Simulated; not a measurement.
## ZnO2: single-point calculation

The run: single-point calculation of ZnO2 (P1, 12 atoms in the cell). Method and program: DFT PBEsol, scalar-relativistic, plane waves, PAW, no spin polarisation.

The structure derives from a Materials Project entry. It belongs to a series of runs on one base structure; here: cell sheared at random, sigma 0.06, atoms nudged by 0.01 A. Figures and captions count atoms from 1; the log counts them from 0 in places.

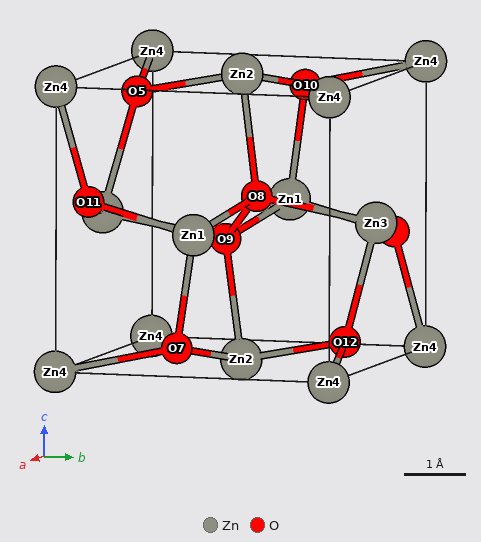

Fig. 1: The structure as given in the input (ball-and-stick view of the cell of the calculation, seen slightly off an axis; atoms are numbered from 1 in the order of the input). An atom can appear more than once, as a periodic image. Near neighbours in the periodic cell (some may lie outside the picture): Zn has 6 O at 2.04 to 2.17 Å; O has 1 O at 1.46 to 1.50 Å and 3 Zn at 2.04 to 2.17 Å.

### The input
```yaml
crystal:
  lattice:
    - [4.9853868671, 0.0876240956, -0.0247559642]
    - [0.0876240956, 4.8543104759, 0.0193643084]
    - [-0.0247559642, 0.0193643084, 4.7666806757]
  atoms:
    - { symbol: Zn, position: [-0.005068643, 0.5002855294, 0.4979487775] }
    - { symbol: Zn, position: [0.5000518427, 0.5027294162, 0.0014337771] }
    - { symbol: Zn, position: [0.5036424101, -0.0047094408, 0.498049627] }
    - { symbol: Zn, position: [-0.000562405, -0.0020767503, 0.0009159047] }
    - { symbol: O, position: [0.4103073164, 0.0874520655, 0.9131589744] }
    - { symbol: O, position: [0.0858884315, 0.9134236996, 0.4123373072] }
    - { symbol: O, position: [0.9108986771, 0.4112213765, 0.087647365] }
    - { symbol: O, position: [0.5899913237, 0.5889984192, 0.5870661857] }
    - { symbol: O, position: [0.4141838938, 0.4134549118, 0.4092157222] }
    - { symbol: O, position: [0.0863737881, 0.5877479103, 0.9146321626] }
    - { symbol: O, position: [0.9127297492, 0.0875320761, 0.5887643728] }
    - { symbol: O, position: [0.5915636155, 0.9139407865, 0.0888298237] }
basis:
  ecutwfc: 420
kpoints:
  mp_grid: { grid: [6, 6, 6] }
hamiltonian:
  xc: pbesol
scf:
  occupations: { method: gaussian, width: 0.05 }
output:
  forces: true
  stress: true
  eigenvalues: true
```

Launch command:
```bash
dft run input.yaml --threads 2 --pin off --max-ram 5120MiB --backend cpu --events-out ev --progress --plain --runs-dir out
```

### What the program printed
```
Engine: dft, aarch64-unknown-linux-gnu
Pseudopotentials: kind: paw
Pseudopotential: Zn, paw, valence charge 12, recommended cutoff 420 eV (normal), Zn.paw
Pseudopotential: O, paw, valence charge 6, recommended cutoff 420 eV (normal), O.paw
Functional definition: PBEsol
  exchange = pbesol_x
  correlation = pbesol_c
Crystal: 12 atoms, lattice volume = 115.315 Å³
Basis set: ecut = 420 eV, 2251 PW (Γ), exchange–correlation on 72×72×64 points (8 copies of the dense FFT grid, shifted against one another)
Bands: 60, of which v1, the nominal top of the filled ones, is band 48 counted from 1 (47 counted from 0)
Symmetry: 1 space group operations
Space group: P1 (ITA 1), of the structure as read, at distance tolerance 4.9e-5 Å
k-points: 112 of 216 (time reversal used)
Non-local potential: Zn, projectors of the file, l = 0: 2, l = 1: 2, l = 2: 3, l = 3: 1
Non-local potential: O, projectors of the file, l = 0: 2, l = 1: 2, l = 2: 1
PAW form: soft (Blöchl's): semilocal exchange-correlation on the pseudo side does not see the compensation charge
PAW frozen core: Zn, regenerated for the run's functional, and the local potential with it (the file was generated under x = pbe(κ = 0.804, μ = 0.2195149727645171), c = pbe(β = 0.06672455060314922))
PAW frozen core: O, regenerated for the run's functional, and the local potential with it (the file was generated under x = pbe(κ = 0.804, μ = 0.2195149727645171), c = pbe(β = 0.06672455060314922))
PAW one-centre angular grid: Zn, 590 points (default); XC on 64 Gauss nodes
PAW one-centre angular grid: O, 110 points (default); XC on 64 Gauss nodes
Initial density: superposition of atomic densities (neutral atoms: chi_scale 0, normalization atom), corrected by the library's trained network
Initial wavefunctions: pseudopotential atomic-orbital guess
Functional: x = pbesol(κ = 0.804, μ = 0.12345679012345678), c = pbesol(β = 0.046)
SCF iter   1: F=—  HF=-17599.435120 eV  |F-HF|=—  |Δ(HF+E_count)|=         —  Δρ=1.80e-2  dr2=2.98e-1  ethr=1.77e-3  ⟨swp⟩=6.6  Hψ=26139  notcnv=0  defer=138
preconditioner: auto → Resta (q_TF=auto, 2.646 Å⁻¹)  ε∞=7.4  [insulator: Δε(μ)=1.855 eV  Ē_g=13.390 eV  σ=0.050 eV  W_gap=1.00  n_scr=32 (ndim 8)  ℏωp=33.9 eV  f_vac=0.003  D(μ)=0.00/eV (n_scr^D=0)  ε∞_Penn≈7.4]
SCF iter   2: F=—  HF=-17599.359610 eV  |F-HF|=—  |Δ(HF+E_count)|=   7.55e-2  Δρ=6.49e-3  dr2=4.98e-2  ethr=3.10e-4  ⟨swp⟩=3.0  Hψ=13263  notcnv=0  defer=697
SCF iter   3: F=—  HF=-17599.346419 eV  |F-HF|=—  |Δ(HF+E_count)|=   1.32e-2  Δρ=1.44e-3  dr2=1.59e-3  ethr=5.18e-5  ⟨swp⟩=2.0  Hψ=11443  notcnv=0  defer=249
automatic band count: iteration 3 solves 56 bands in place of 60: the levels show a gap, and the empty bands left out lie too high to hold charge; the band table lists the bands solved (type scf.n_extra_bands for more)
SCF iter   4: F=—  HF=-17599.346317 eV  |F-HF|=—  |Δ(HF+E_count)|=   1.01e-4  Δρ=4.16e-4  dr2=1.06e-4  ethr=1.66e-6  ⟨swp⟩=2.0  Hψ=10469  notcnv=0  defer=249
SCF iter   5: F=—  HF=-17599.346258 eV  |F-HF|=—  |Δ(HF+E_count)|=   5.98e-5  Δρ=1.34e-4  dr2=1.75e-5  ethr=1.10e-7  ⟨swp⟩=2.0  Hψ=10458  notcnv=0  defer=249
SCF iter   6: F=—  HF=-17599.346205 eV  |F-HF|=—  |Δ(HF+E_count)|=   5.25e-5  Δρ=3.70e-5  dr2=2.19e-6  ethr=1.83e-8  ⟨swp⟩=2.0  Hψ=10582  notcnv=0  defer=249
SCF iter   7: F=—  HF=-17599.346206 eV  |F-HF|=—  |Δ(HF+E_count)|=   5.08e-7  Δρ=9.70e-6  dr2=2.32e-7  ethr=2.28e-9  ⟨swp⟩=2.0  Hψ=10491  notcnv=0  defer=249
SCF iter   8: F=—  HF=-17599.346206 eV  |F-HF|=—  |Δ(HF+E_count)|=   2.11e-8  Δρ=9.57e-6  dr2=6.41e-8  ethr=1.04e-10  ⟨swp⟩=7.2  Hψ=24534  notcnv=0
SCF iter   9: F=-17599.346206 eV  HF=-17599.346206 eV  |F-HF|=3.11e-9  |Δ(HF+E_count)|=   4.85e-8  Δρ=2.07e-6  dr2=4.34e-9  ethr=6.68e-11  ⟨swp⟩=4.1  Hψ=21666  notcnv=0
SCF 1 converged in 9 iterations: F = -17599.346206 eV  dr2 = 4.34e-9
  greatest PAW one-centre occupation: 0.994 electrons in one spin orbital (limit 2), on the Zn atom at site 3 (counted from 0), in its partial waves of l = 2
SCF converged after 9 iterations
Free energy (F): -17599.346206 eV
Harris-Foulkes:  -17599.346206 eV  (|F-HF|=3.11e-9)
Internal energy: -17599.346206 eV  (E = F + TS)
E sigma→0 (E₀):  -17599.346206 eV
Fermi energy:    9.957655 eV
--- Per-component energies (eV) ---
  E_band       = 158.450074
  E_kinetic    = 1910.591425
  E_local      = -8545.526501  (includes V_loc(G=0)·N_el)
  E_nonlocal   = 2879.356131
  E_hartree    = 3383.165941
  E_xc         = -1115.725166
  E_vxc        = -945.717373  (∫ρ·V_xc dr)
  E_paw        = -8402.769006  (= ΣΔE_a)
  E_vpaw       = -1906.604357  (= ΣTr[D̂ρ^β])
  E_aug_tail   = 0.017554  (compensation charges beyond the density's cutoff)
  E_ewald      = -7711.928306
  E_core_change = 3.471723  (= ΣΔE_core)
  E_smearing   = -0.000000  (= −TS)
  E_closure    = -0.000000  (closes the sum)
  Σ components = -17599.346206   (vs F -17599.346206, Δ=0.00e0)
--- Forces (eV/Å), atoms counted from 1 ---
  atom   1  Zn     0.22348143    -0.00710696     0.10650091
  atom   2  Zn    -0.03880935    -0.08784891    -0.11540237
  atom   3  Zn    -0.16119666     0.28464945     0.14019599
  atom   4  Zn     0.05548798     0.08886670    -0.04618823
  atom   5  O     -0.09338718     0.24728382    -0.24041885
  atom   6  O      0.27139993    -0.28278433     0.01619688
  atom   7  O      0.36434702     0.31649324    -0.14045674
  atom   8  O     -0.45209460    -0.52690054    -0.11589550
  atom   9  O      0.25170555     0.33352822     0.35408691
  atom  10  O     -0.28097237    -0.33932204    -0.03826366
  atom  11  O     -0.17704990     0.22795743     0.03543510
  atom  12  O      0.03708944    -0.25481450     0.04421178
  max |Σ_I F_I| component: 2.22e-6 eV/Å
--- Stress (GPa, compression-positive) ---
       -2.836901      -3.916001       0.512895
       -3.916000       0.724435      -0.926477
        0.512894      -0.926476       3.179686
  P = ⅓ Tr σ = 0.3557 GPa (3.557 kbar)
--- Band table (eV; the first three rows and the last of 112) ---
  k-point 0: bands = ["-13.7534", "-13.0908", "-12.9236", "-12.8015", "-7.2968", "-7.2367", "-6.9604", "-6.6656", "0.9610", "1.0134", "1.0553", "1.1112", "2.0599", "2.0793", "2.1233", "2.7298", "2.7431", "2.7930", "2.8687", "2.9003", "2.9686", "3.0772", "3.5009", "3.5062", "3.5194", "3.5513", "3.5713", "3.5914", "3.6984", "3.7049", "3.7357", "3.7479", "3.7623", "3.7759", "3.9358", "3.9909", "4.0166", "4.0776", "4.1293", "4.2374", "5.6099", "5.7032", "5.7404", "8.5691", "8.6001", "8.6478", "8.8335", "9.0180", "11.7297", "11.8369", "11.8841", "12.4824", "12.5440", "15.8234", "15.9219", "16.1332"]
  k-point 1: bands = ["-13.6991", "-13.1056", "-12.9171", "-12.8263", "-7.3056", "-7.2435", "-6.9728", "-6.7145", "0.9129", "0.9400", "1.0141", "1.0901", "1.9472", "1.9932", "2.1284", "2.4084", "2.6854", "2.7610", "2.8603", "2.9080", "2.9503", "3.1292", "3.2598", "3.4147", "3.5122", "3.5470", "3.5668", "3.7032", "3.7167", "3.7355", "3.7550", "3.7781", "3.7903", "3.8548", "4.0772", "4.1269", "4.1897", "4.3282", "4.3601", "4.5281", "5.6637", "5.8930", "5.9299", "8.4411", "8.5004", "8.5872", "8.7149", "8.8190", "11.2500", "11.7400", "12.2308", "12.4370", "12.9380", "15.6980", "15.8322", "16.0385"]
  k-point 2: bands = ["-13.5520", "-13.1862", "-12.9054", "-12.8620", "-7.3237", "-7.2574", "-6.9842", "-6.8225", "0.7110", "0.7428", "0.9486", "1.0809", "1.8324", "1.9695", "2.0980", "2.2405", "2.5432", "2.6692", "2.7565", "2.8732", "2.9594", "3.2084", "3.2414", "3.2575", "3.5241", "3.5354", "3.5630", "3.6655", "3.7056", "3.7387", "3.7853", "3.8283", "3.9547", "4.0181", "4.1254", "4.2090", "4.3242", "4.4096", "4.8925", "5.4158", "5.6546", "6.5896", "6.6153", "7.8373", "8.0758", "8.1401", "8.5833", "8.7338", "11.0737", "11.5772", "12.2599", "12.3293", "13.7118", "15.1955", "15.6860", "15.8628"]
  k-point 111: bands = ["-13.2344", "-13.1703", "-12.9628", "-12.9016", "-7.5182", "-7.4482", "-7.1831", "-7.1031", "0.8779", "0.9224", "0.9554", "0.9896", "1.7852", "1.8034", "1.8271", "1.8852", "1.9711", "1.9782", "2.0094", "2.0346", "3.5752", "3.5826", "3.6012", "3.6151", "3.6300", "3.6547", "3.6730", "3.6806", "3.7217", "3.7272", "3.7693", "3.7967", "4.7504", "4.7549", "4.7955", "4.8148", "6.2462", "6.2737", "6.3399", "6.3505", "6.3764", "6.3956", "6.5710", "6.6088", "6.7375", "6.7696", "6.8815", "6.9210", "11.9962", "12.1354", "12.7031", "12.7626", "15.4049", "15.4507", "15.5647", "15.6729"]
```

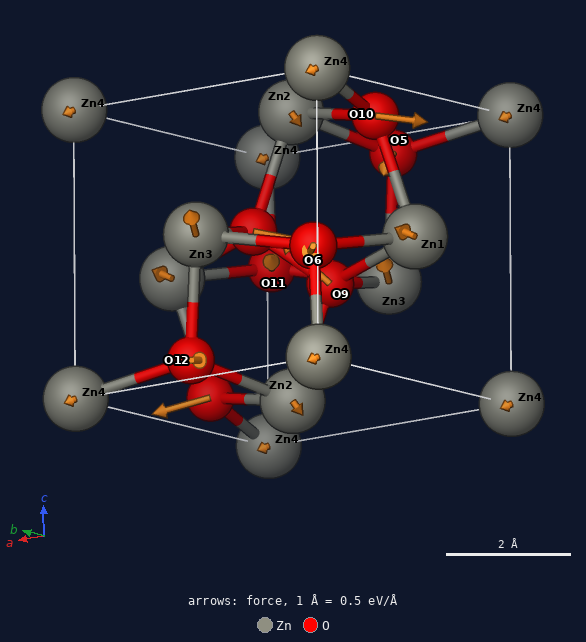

Fig. 2: Forces on the atoms as orange arrows (ball-and-stick view of the cell of the calculation, seen at an oblique angle; atoms are numbered from 1 in the order of the input). The largest act on O8 (0.70 eV/Å); O9 (0.55 eV/Å); O7 (0.50 eV/Å); O10 (0.44 eV/Å), among others. The geometry is not a stationary point of this energy.

### Key numbers

```csv
quantity,value
outcome,converged
space group (tolerance 0.01 Å),P1 (1)
electrons treated,96
free energy,−17599.3462 eV
Fermi energy,9.958 eV
gap on the k-point mesh,1.88 eV
pressure,0.36 GPa
largest force (length of the vector),0.704 eV/Å
hardware,"2 threads of Arm Neoverse V1, 24 GiB of memory available, shared host"
wall time,50 s (CPU time 99 s)
peak memory,0.74 GiB
```
